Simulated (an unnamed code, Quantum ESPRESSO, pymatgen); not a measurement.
## Which functional reproduces the cell of Sn2S3 (Ottemannite)?

A determination of Sn2S3 (Ottemannite) (doi:10.1107/S0567740882007808, 1982; from the Crystallography Open Database) has the symmetry Pnma by its coordinates and, in the standard setting, a = 8.8780 Å, b = 3.7510 Å, c = 14.0200 Å; the temperature isn't stated. Of 1 other database entry left by a screen for date, conditions and known doubts (one for each paper, copies merged, outliers from papers on other subjects dropped), 1 agrees within 0.3 % on the edges; its volume differs by -0.3 %. The paper may order the axes otherwise. The calculations give a static lattice, without the thermal and zero-point expansion that the measured cell holds, so a cell somewhat smaller than measured can be the better one. How near does each level of theory come, and at what cost?

Program: the unnamed code. Level of theory: plane-wave DFT, scalar-relativistic, without spin-orbit coupling; levels PBEsol, LDA, PBEsol-D3(BJ) and r2SCAN+rVV10, program as each step says. Results are calculated unless marked as measured.

## (1) Set-up

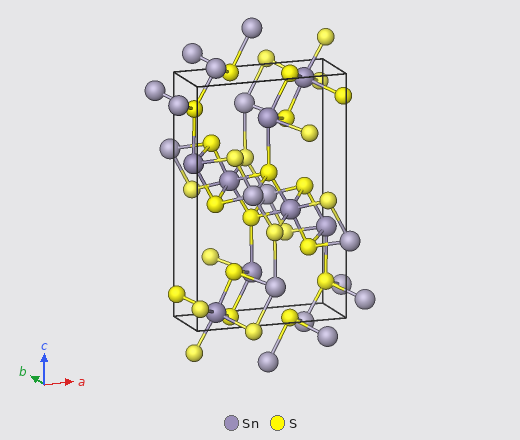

The cell as given, slightly off an axis (tin purple, sulfur yellow). Some periodic images of atoms are drawn too.

## (2) PBEsol, the base run

The work starts with PBEsol at the base settings of this series. The cutoff is 420 eV.

Contents of input.yaml:

```yaml
crystal:
  lattice:
    - [8.878, 0.0, 0.0]
    - [0.0, 3.751, 0.0]
    - [0.0, 0.0, 14.02]
  atoms:
    - { symbol: Sn, position: [0.16494, 0.25, 0.05195] }
    - { symbol: Sn, position: [0.33506, 0.75, 0.55195] }
    - { symbol: Sn, position: [0.66494, 0.25, 0.44805] }
    - { symbol: Sn, position: [0.83506, 0.75, 0.94805] }
    - { symbol: Sn, position: [0.48509, 0.75, 0.16936] }
    - { symbol: Sn, position: [0.01491, 0.25, 0.66936] }
    - { symbol: Sn, position: [0.98509, 0.75, 0.33064] }
    - { symbol: Sn, position: [0.51491, 0.25, 0.83064] }
    - { symbol: S, position: [0.98047, 0.75, 0.1064] }
    - { symbol: S, position: [0.51953, 0.25, 0.6064] }
    - { symbol: S, position: [0.48047, 0.75, 0.3936] }
    - { symbol: S, position: [0.01953, 0.25, 0.8936] }
    - { symbol: S, position: [0.33879, 0.75, 0.99524] }
    - { symbol: S, position: [0.16121, 0.25, 0.49524] }
    - { symbol: S, position: [0.83879, 0.75, 0.50476] }
    - { symbol: S, position: [0.66121, 0.25, 0.00476] }
    - { symbol: S, position: [0.28631, 0.25, 0.21246] }
    - { symbol: S, position: [0.21369, 0.75, 0.71246] }
    - { symbol: S, position: [0.78631, 0.25, 0.28754] }
    - { symbol: S, position: [0.71369, 0.75, 0.78754] }
kpoints:
  mp_grid: { grid: [3, 7, 2] }
scf:
  occupations: { method: fermi_dirac, width: 0.05 }
hamiltonian:
  xc: pbesol
  pseudopotentials: { kind: paw, paw: { folder: soft_1 }, xc_functional: pbe }
relax:
  f_tol: 0.01
  max_steps: 60
  cell: { stress_tol: 0.02 }
output:
  forces: true
  stress: true
  write_density: true
  write_potential: true
  elf: true
  volumetric_format: npy
```

Run with:

```console
> dft run input.yaml --threads 4 --pin off --max-ram 16384MiB --backend cpu --events-out ev --progress --plain --runs-dir out
```

Numbers of over 12 decimals in the logs are rounded to 6 here.

Log:

```text
Engine: dft, aarch64-unknown-linux-gnu
Pseudopotentials: kind: paw
Pseudopotential: Sn, paw, valence charge 14, recommended cutoff 420 eV (normal), soft_1/Sn.paw
Pseudopotential: S, paw, valence charge 6, recommended cutoff 420 eV (normal), soft_1/S.paw
Functional definition: PBEsol
  exchange = pbesol_x
  correlation = pbesol_c
Crystal: 20 atoms, lattice volume = 466.885 Å³
Basis set: ecut = 420 eV, 9143 PW (Γ), exchange–correlation on 120×54×192 points (8 copies of the dense FFT grid, shifted against one another)
Bands: 112, of which v1, the nominal top of the filled ones, is band 92 counted from 1 (91 counted from 0)
Symmetry: 8 space group operations
Space group: Pnma (ITA 62), of the structure as read, at distance tolerance 7.8e-5 Å
k-points: 16 of 42
Non-local potential: Sn, projectors of the file, l = 0: 2, l = 1: 2, l = 2: 2, l = 3: 1
Non-local potential: S, projectors of the file, l = 0: 2, l = 1: 2, l = 2: 1
PAW form: soft (Blöchl's): semilocal exchange-correlation on the pseudo side does not see the compensation charge
PAW frozen core: Sn, regenerated for the run's functional, and the local potential with it (the file was generated under x = pbe(κ = 0.804, μ = 0.219515), c = pbe(β = 0.066725))
PAW frozen core: S, regenerated for the run's functional, and the local potential with it (the file was generated under x = pbe(κ = 0.804, μ = 0.219515), c = pbe(β = 0.066725))
PAW one-centre angular grid: Sn, 590 points (default); XC on 64 Gauss nodes
PAW one-centre angular grid: S, 110 points (default); XC on 64 Gauss nodes
Initial density: superposition of atomic densities (chi_scale 0.1, normalization cell, long waves kept (reshape's long-wave potential 0.04 eV rms))
Initial wavefunctions: pseudopotential atomic-orbital guess
Functional: x = pbesol(κ = 0.804, μ = 0.123457), c = pbesol(β = 0.046)
SCF iter   1: F=—  HF=-58227.275749 eV  |F-HF|=—  |Δ(HF+E_count)|=         —  Δρ=2.69e-2  dr2=3.35e0  ethr=3.10e-3  ⟨swp⟩=7.2  Hψ=7888  notcnv=0  defer=34
preconditioner: auto → Resta (q_TF=auto, 2.336 Å⁻¹)  ε∞=3.2  [insulator: Δε(μ)=0.926 eV  Ē_g=15.771 eV  σ=0.050 eV  W_gap=1.00  n_scr=110 (ndim 8)  ℏωp=23.3 eV  f_vac=0.000  D(μ)=0.00/eV (n_scr^D=0)  ε∞_Penn≈3.2]
SCF iter   2: F=—  HF=-58226.550007 eV  |F-HF|=—  |Δ(HF+E_count)|=   7.26e-1  Δρ=1.47e-2  dr2=9.31e-1  ethr=1.82e-3  ⟨swp⟩=2.0  Hψ=2206  notcnv=0  defer=176
SCF iter   3: F=—  HF=-58226.379580 eV  |F-HF|=—  |Δ(HF+E_count)|=   1.70e-1  Δρ=2.22e-3  dr2=2.41e-2  ethr=5.06e-4  ⟨swp⟩=2.7  Hψ=2532  notcnv=0  defer=176
SCF iter   4: F=—  HF=-58226.379533 eV  |F-HF|=—  |Δ(HF+E_count)|=   4.73e-5  Δρ=6.04e-4  dr2=2.83e-3  ethr=1.31e-5  ⟨swp⟩=2.1  Hψ=2771  notcnv=0  defer=176
SCF iter   5: F=—  HF=-58226.379914 eV  |F-HF|=—  |Δ(HF+E_count)|=   3.81e-4  Δρ=1.84e-4  dr2=1.81e-4  ethr=1.54e-6  ⟨swp⟩=2.1  Hψ=2281  notcnv=0  defer=176
SCF iter   6: F=—  HF=-58226.380029 eV  |F-HF|=—  |Δ(HF+E_count)|=   1.15e-4  Δρ=4.72e-5  dr2=1.33e-5  ethr=9.86e-8  ⟨swp⟩=2.0  Hψ=2448  notcnv=0  defer=176
SCF iter   7: F=—  HF=-58226.379857 eV  |F-HF|=—  |Δ(HF+E_count)|=   1.72e-4  Δρ=1.16e-5  dr2=1.03e-6  ethr=7.25e-9  ⟨swp⟩=2.1  Hψ=3212  notcnv=0  defer=176
SCF iter   8: F=-58226.379857 eV  HF=-58226.379857 eV  |F-HF|=2.80e-8  |Δ(HF+E_count)|=   1.77e-7  Δρ=3.26e-6  dr2=8.17e-8  ethr=5.43e-11  ⟨swp⟩=11.8  Hψ=13604  notcnv=0
SCF 1 converged in 8 iterations: F = -58226.379857 eV  dr2 = 8.17e-8
  greatest PAW one-centre occupation: 0.994 electrons in one spin orbital (limit 2), on the Sn atom at site 3 (counted from 0), in its partial waves of l = 2
relax step   1: F+E_penalty+E_count = -58226.37985702 eV  Δ(F+E_penalty+E_count) = +0.000e0 eV  max|allowed force component| = 2.040e-1 eV/Å  Δτ_max = 0.0000 Å  P = +0.117 GPa  Ω = 466.885 Å³  (8 SCF iters, dr2 threshold 1.00e-7 eV, accepted)
[... from here on, the SCF cycles and remarks between the steps are left out ...]
relax step   2: F+E_penalty+E_count = -58226.24718586 eV  Δ(F+E_penalty+E_count) = +1.327e-1 eV  max|allowed force component| = 4.095e-1 eV/Å  Δτ_max = 0.1494 Å  P = +1.052 GPa  Ω = 441.415 Å³  energy of the carried Pulay correction = +2.696e-3 eV  (7 SCF iters, dr2 threshold 2.00e-6 eV, rejected (line search))
relax step   3: F+E_penalty+E_count = -58226.41637964 eV  Δ(F+E_penalty+E_count) = -3.652e-2 eV  max|allowed force component| = 2.743e-2 eV/Å  Δτ_max = 0.0402 Å  P = +0.140 GPa  Ω = 459.661 Å³  energy of the carried Pulay correction = +7.495e-4 eV  (10 SCF iters, accepted)
relax step   4: F+E_penalty+E_count = -58226.42147451 eV  Δ(F+E_penalty+E_count) = -5.095e-3 eV  max|allowed force component| = 3.651e-2 eV/Å  Δτ_max = 0.0442 Å  P = +0.052 GPa  Ω = 456.838 Å³  energy of the carried Pulay correction = +1.046e-3 eV  (6 SCF iters, dr2 threshold 2.71e-7 eV, accepted)
relax step   5: F+E_penalty+E_count = -58226.42011544 eV  Δ(F+E_penalty+E_count) = +1.359e-3 eV  max|allowed force component| = 5.218e-2 eV/Å  Δτ_max = 0.0206 Å  P = -0.073 GPa  Ω = 459.469 Å³  energy of the carried Pulay correction = +7.696e-4 eV  (6 SCF iters, dr2 threshold 9.76e-8 eV, rejected (line search))
relax step   6: F+E_penalty+E_count = -58226.42299936 eV  Δ(F+E_penalty+E_count) = -1.525e-3 eV  max|allowed force component| = 4.616e-3 eV/Å  Δτ_max = 0.0067 Å  P = +0.008 GPa  Ω = 457.831 Å³  energy of the carried Pulay correction = +9.413e-4 eV  (8 SCF iters, accepted)
relax step   7: F+E_penalty+E_count = -58226.42308825 eV  Δ(F+E_penalty+E_count) = -8.888e-5 eV  max|allowed force component| = 2.752e-3 eV/Å  Δτ_max = 0.0042 Å  P = -0.006 GPa  Ω = 458.096 Å³  energy of the carried Pulay correction = +9.134e-4 eV  (6 SCF iters, dr2 threshold 2.33e-9 eV, accepted)
relax step   8: F+E_penalty+E_count = -58226.42221271 eV  Δ(F+E_penalty+E_count) = +8.755e-4 eV  max|allowed force component| = 2.747e-3 eV/Å  Δτ_max = 0.0000 Å  P = -0.007 GPa  Ω = 458.096 Å³  stress off target by 1.16e-2 GPa  SCF on the basis re-selected at this cell (its energy is not comparable with the rows above)  (6 SCF iters)
basis re-selected at this cell: Δ(F+E_penalty+E_count) = +8.755e-4 eV, ΔP = -0.001 GPa vs the last step (what re-selecting the basis moved, of the pressure what is left beyond the Pulay correction that the steps carried, after the strain that the cell walked since its last selection, with what the two solves' SCF thresholds leave and, on support functions, any second-order correction that the steps lacked; it is no m [...]
SCF converged after 6 iterations
Free energy (F): -58226.422213 eV
Harris-Foulkes:  -58226.422213 eV  (|F-HF|=2.18e-11)
Internal energy: -58226.420942 eV  (E = F + TS)
E sigma→0 (E₀):  -58226.421577 eV
Entropy (-TS):   -0.001271 eV (-0.064 meV/atom)
Fermi energy:    8.137932 eV
--- Per-component energies (eV) ---
  E_band       = -846.136579
  E_kinetic    = 2604.445856
  E_local      = -11437.593180  (includes V_loc(G=0)·N_el)
  E_nonlocal   = 1594.676087
  E_hartree    = 5365.159490
  E_xc         = -2050.369575
  E_vxc        = -1629.843989  (∫ρ·V_xc dr)
  E_paw        = -41477.978233  (= ΣΔE_a)
  E_vpaw       = -2708.142627  (= ΣTr[D̂ρ^β])
  E_aug_tail   = 0.002332  (compensation charges beyond the density's cutoff)
  E_ewald      = -12827.785828
  E_core_change = 3.022109  (= ΣΔE_core)
  E_smearing   = -0.001271  (= −TS)
  E_closure    = -0.000000  (closes the sum)
  Σ components = -58226.422213   (vs F -58226.422213, Δ=0.00e0)
--- Forces (eV/Å), atoms counted from 1 ---
  atom   1  Sn    -0.00271790    -0.00000000     0.00119141
  atom   2  Sn     0.00271790     0.00000000     0.00119141
  atom   3  Sn    -0.00271790    -0.00000000    -0.00119141
  atom   4  Sn     0.00271790     0.00000000    -0.00119141
  atom   5  Sn    -0.00079980    -0.00000000    -0.00021093
  atom   6  Sn     0.00079980     0.00000000    -0.00021093
  atom   7  Sn    -0.00079980    -0.00000000     0.00021093
  atom   8  Sn     0.00079980     0.00000000     0.00021093
  atom   9  S      0.00274723    -0.00000000     0.00106705
  atom  10  S     -0.00274723     0.00000000     0.00106705
  atom  11  S      0.00274723    -0.00000000    -0.00106705
  atom  12  S     -0.00274723     0.00000000    -0.00106705
  atom  13  S      0.00205636     0.00000000     0.00098008
  atom  14  S     -0.00205636    -0.00000000     0.00098008
  atom  15  S      0.00205636     0.00000000    -0.00098008
  atom  16  S     -0.00205636    -0.00000000    -0.00098008
  atom  17  S     -0.00091220     0.00000000    -0.00252602
  atom  18  S      0.00091220     0.00000000    -0.00252602
  atom  19  S     -0.00091220     0.00000000     0.00252602
  atom  20  S      0.00091220     0.00000000     0.00252602
  max |Σ_I F_I| component: 5.10e-18 eV/Å
--- Stress (GPa, compression-positive) ---
       -0.005868      -0.000000       0.000000
       -0.000000      -0.002942      -0.000000
        0.000000      -0.000000      -0.011623
  P = ⅓ Tr σ = -0.0068 GPa (-0.068 kbar)
--- Band table (eV; the first three rows and the last of 16) ---
  k-point 0: bands = [... 88 lower, 6.7018, 7.1495, 7.8833, 7.9285, 8.6918, 8.8193, 8.8228, 9.1117, ... 16 higher]
  k-point 1: bands = [... 88 lower, 6.7983, 6.7983, 7.9105, 7.9105, 8.4132, 8.4132, 9.1453, 9.1453, ... 16 higher]
  k-point 2: bands = [... 88 lower, 7.0219, 7.2109, 7.5942, 7.7295, 8.9931, 9.0392, 9.3750, 9.6370, ... 16 higher]
  k-point 15: bands = [... 88 lower, 6.6052, 6.6052, 6.8387, 6.8387, 8.6491, 8.6491, 9.1887, 9.1887, ... 16 higher]
--- Relaxed structure (7 steps of the walk, 5 accepted, 1 SCFs on fresh bases) ---
  F+E_penalty+E_count = -58226.42221271 eV   max|allowed force component| = 2.747e-3 eV/Å   (the final SCF, on the basis selected at the relaxed cell)
  cell:  # Å, volume = 458.0963 Å³
    - [8.794108, 0.0, 0.0]
    - [0.0, 3.770864, 0.0]
    - [0.0, 0.0, 13.814150]
  atoms:
    - { symbol: Sn, position: [0.167575, 0.250000, 0.051238] }
    - { symbol: Sn, position: [0.332425, 0.750000, 0.551238] }
    - { symbol: Sn, position: [0.667575, 0.250000, 0.448762] }
    - { symbol: Sn, position: [0.832425, 0.750000, 0.948762] }
    - { symbol: Sn, position: [0.492073, 0.750000, 0.168797] }
    - { symbol: Sn, position: [0.00792709, 0.250000, 0.668797] }
    - { symbol: Sn, position: [0.992073, 0.750000, 0.331203] }
    - { symbol: Sn, position: [0.507927, 0.250000, 0.831203] }
    - { symbol: S, position: [0.982896, 0.750000, 0.108849] }
    - { symbol: S, position: [0.517104, 0.250000, 0.608849] }
    - { symbol: S, position: [0.482896, 0.750000, 0.391151] }
    - { symbol: S, position: [0.017104, 0.250000, 0.891151] }
    - { symbol: S, position: [0.343750, 0.750000, 0.992403] }
    - { symbol: S, position: [0.156250, 0.250000, 0.492403] }
    - { symbol: S, position: [0.843750, 0.750000, 0.507597] }
    - { symbol: S, position: [0.656250, 0.250000, 0.00759725] }
    - { symbol: S, position: [0.292010, 0.250000, 0.214195] }
    - { symbol: S, position: [0.207990, 0.750000, 0.714195] }
    - { symbol: S, position: [0.792010, 0.250000, 0.285805] }
    - { symbol: S, position: [0.707990, 0.750000, 0.785805] }
```

It took 91 s on 4 threads of Arm Neoverse V2, shared host; peak memory 1.6 GiB; 6 min of CPU time.

The PAW files were generated with PBE; the program regenerates their frozen core and local potential for this functional.

Step by step:

```
step  energy less that of the first step (eV)  largest force component (eV/Å)  pressure (GPa)  volume (Å³)
   1                                   0.0000                          0.2040            0.12       466.89
   2                                   0.1327                          0.4095            1.05       441.41
   3                                  -0.0365                          0.0274            0.14       459.66
   4                                  -0.0416                          0.0365            0.05       456.84
   5                                  -0.0403                          0.0522           -0.07       459.47
   6                                  -0.0431                          0.0046            0.01       457.83
   7                                  -0.0432                          0.0028           -0.01       458.10
  8*                                  -0.0424                          0.0027           -0.01       458.10
```

Relaxation steps marked * repeat the geometry before them on a plane-wave basis chosen anew for their cell, so energy and pressure can jump there. Relaxation steps 2, 5 were tried and not accepted.

The run keeps the 8 symmetry operations that it works with, so distortions that break them were not tested.

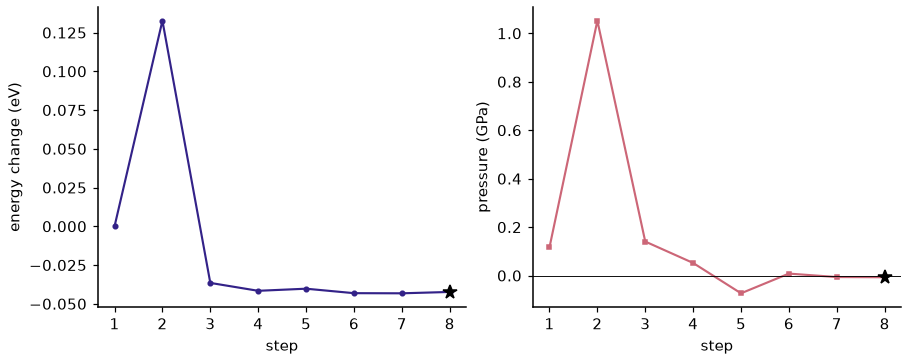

Energy and pressure along the relaxation. Stars mark steps on a basis chosen anew.

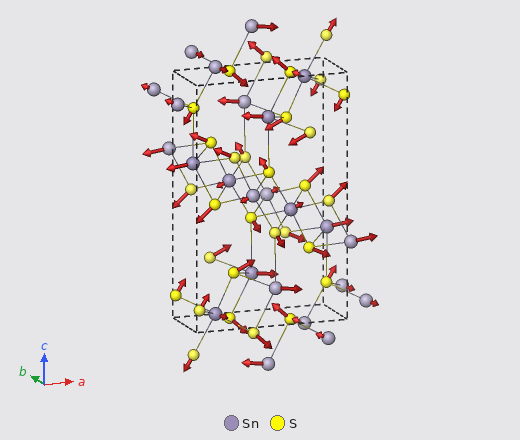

Displacements in the relaxation, exaggerated, measured against the changing cell; the longest in the cell stands for 0.06 Å. Some periodic images of atoms are drawn too.

```
conventional cell, symmetrised  before   after  change
                         a (Å)   8.878   8.794  -0.9 %
                         b (Å)   3.751   3.771  +0.5 %
                         c (Å)  14.020  13.814  -1.5 %
              volume (Å³/atom)   23.34   22.90  -1.9 %
```

The atoms that moved most (Å, as changes of fractional coordinates times the final cell):

```
atom      dx     dy      dz  length
 Sn7   0.061  0.000   0.008   0.062
 Sn6  -0.061  0.000  -0.008   0.062
 Sn8  -0.061  0.000   0.008   0.062
 Sn5   0.061  0.000  -0.008   0.062
 S14  -0.044  0.000  -0.039   0.059
 S16  -0.044  0.000   0.039   0.059
 S15   0.044  0.000   0.039   0.059
 S13   0.044  0.000  -0.039   0.059
```

The relaxed structure:

```
Sn S
1.0
     8.79411    0.00000    0.00000
     0.00000    3.77086    0.00000
     0.00000    0.00000   13.81415
Sn S
8 12
Direct
  0.16757 0.25000 0.05124
  0.33243 0.75000 0.55124
  0.66757 0.25000 0.44876
  0.83243 0.75000 0.94876
  0.49207 0.75000 0.16880
  0.00793 0.25000 0.66880
  0.99207 0.75000 0.33120
  0.50793 0.25000 0.83120
  0.98290 0.75000 0.10885
  0.51710 0.25000 0.60885
  0.48290 0.75000 0.39115
  0.01710 0.25000 0.89115
  0.34375 0.75000 0.99240
  0.15625 0.25000 0.49240
  0.84375 0.75000 0.50760
  0.65625 0.25000 0.00760
  0.29201 0.25000 0.21419
  0.20799 0.75000 0.71419
  0.79201 0.25000 0.28581
  0.70799 0.75000 0.78581
```

Conventional cell: a = 8.7941 Å (-0.94 %), b = 3.7709 Å (+0.53 %), c = 13.8141 Å (-1.47 %); volume 22.905 Å³ an atom.

PBEsol: volume error -1.9 %.

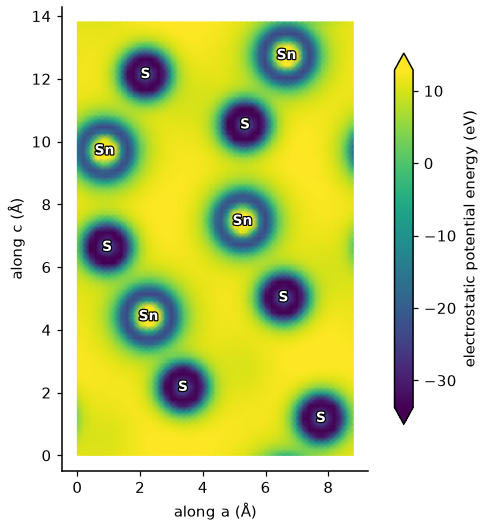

Electrostatic potential energy in the ac plane at fractional y = 0.250, with atoms of Sn and S within 0.2 Å of it. With pseudopotentials it is smooth inside the atoms' cores, unlike the true potential. The map starts off the cell's origin, so that atoms lie inside it.

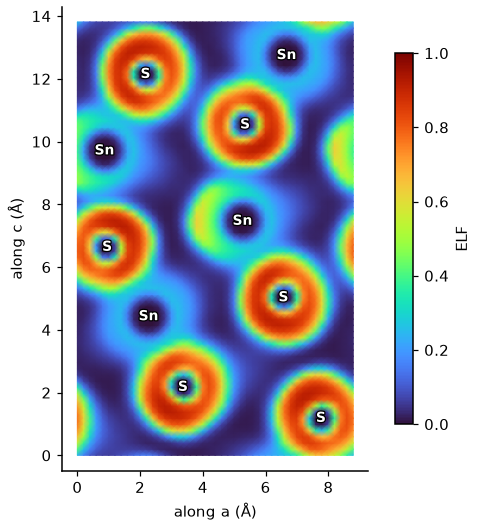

ELF in the ac plane at fractional y = 0.250, with atoms of Sn and S within 0.2 Å of it. It is the smooth field of the valence electrons, not physical close to the nuclei. The map starts off the cell's origin, so that atoms lie inside it.

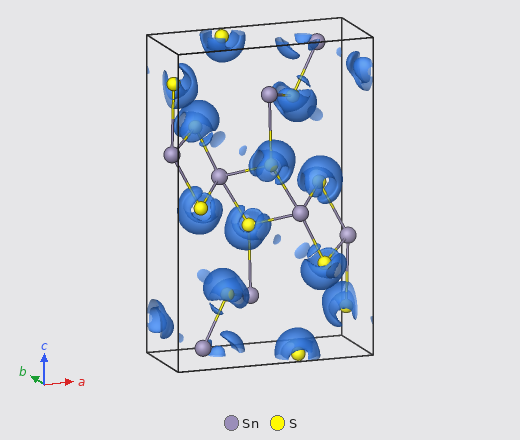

Surface of ELF = 0.84. Bonds to atoms that aren't drawn are left out.

## (3) PBEsol, fixed cell

Holding the measured cell shows how hard the functional pushes on it, and relaxing the atoms shows whether the given positions are at rest.

input.yaml: that of step 2 with these lines changed.

```diff
@@ -36,3 +36,2 @@
   max_steps: 60
-  cell: { stress_tol: 0.02 }
 output:
@@ -40,5 +39 @@
   stress: true
-  write_density: true
-  write_potential: true
-  elf: true
-  volumetric_format: npy
```

Log:

```text
[...]
- { symbol: S, position: [0.342046, 0.750000, 0.994229] }
    - { symbol: S, position: [0.157954, 0.25, 0.494229] }
    - { symbol: S, position: [0.842046, 0.750000, 0.505771] }
    - { symbol: S, position: [0.657954, 0.25, 0.00577148] }
    - { symbol: S, position: [0.288382, 0.25, 0.212521] }
    - { symbol: S, position: [0.211618, 0.750000, 0.712521] }
    - { symbol: S, position: [0.788382, 0.25, 0.287479] }
    - { symbol: S, position: [0.711618, 0.750000, 0.787479] }
[key lines of the parts left out:]
SCF converged after 6 iterations
Free energy (F): -58226.403764 eV
Fermi energy:    7.872414 eV
P = ⅓ Tr σ = -0.3535 GPa (-3.535 kbar)
```

Elapsed: 39 s, on 4 threads; peak memory 1.6 GiB.

Fixed cell: the pressure is -0.4 GPa, so this level wants a smaller cell; atoms move by 0.032 Å at most.

## (4) LDA

The local density approximation comes next; it usually gives cells that are too small.

input.yaml: that of step 3 with these lines changed.

```diff
@@ -31,3 +31,3 @@
 hamiltonian:
-  xc: pbesol
+  xc: lda
   pseudopotentials: { kind: paw, paw: { folder: soft_1 }, xc_functional: pbe }
@@ -36,2 +36,3 @@
   max_steps: 60
+  cell: { stress_tol: 0.02 }
 output:
```

Log:

```text
[...]
Crystal: 20 atoms, lattice volume = 466.885 Å³
Basis set: ecut = 420 eV, 9143 PW (Γ)
Bands: 112, of which v1, the nominal top of the filled ones, is band 92 counted from 1 (91 counted from 0)
Symmetry: 8 space group operations
[...]
k-points: 16 of 42
[...]
- { symbol: S, position: [0.347682, 0.75, 0.991953] }
    - { symbol: S, position: [0.152318, 0.25, 0.491953] }
    - { symbol: S, position: [0.847682, 0.75, 0.508047] }
    - { symbol: S, position: [0.652318, 0.25, 0.00804659] }
    - { symbol: S, position: [0.296834, 0.25, 0.216410] }
    - { symbol: S, position: [0.203166, 0.75, 0.716410] }
    - { symbol: S, position: [0.796834, 0.25, 0.283590] }
    - { symbol: S, position: [0.703166, 0.75, 0.783590] }
[key lines of the parts left out:]
SCF converged after 6 iterations
Free energy (F): -57479.837509 eV
Fermi energy:    8.552808 eV
P = ⅓ Tr σ = -0.0048 GPa (-0.048 kbar)
```

It took 76 s on 4 threads; peak memory 1.5 GiB.

Conventional cell: a = 8.5967 Å (-3.17 %), b = 3.7561 Å (+0.14 %), c = 13.6100 Å (-2.92 %); volume 21.974 Å³ an atom.

LDA: volume error -5.9 %, against -1.9 % for PBEsol; the edges move by 2.25 % at most.

[end of part 1 of 2]

[Logs are printed without paths, hosts, clocks, repeated set-up lines and the standing remarks that a program may print on its own settings, such as how far it seeks lower states.]

[Hosts, paths, dates, database ids (printed as entryN), source tags and the programs' standing remarks are cut or masked in the printed files.]

[Quantum ESPRESSO's closing line is left out.]

[This study's Quantum ESPRESSO runs used version 7.5.]
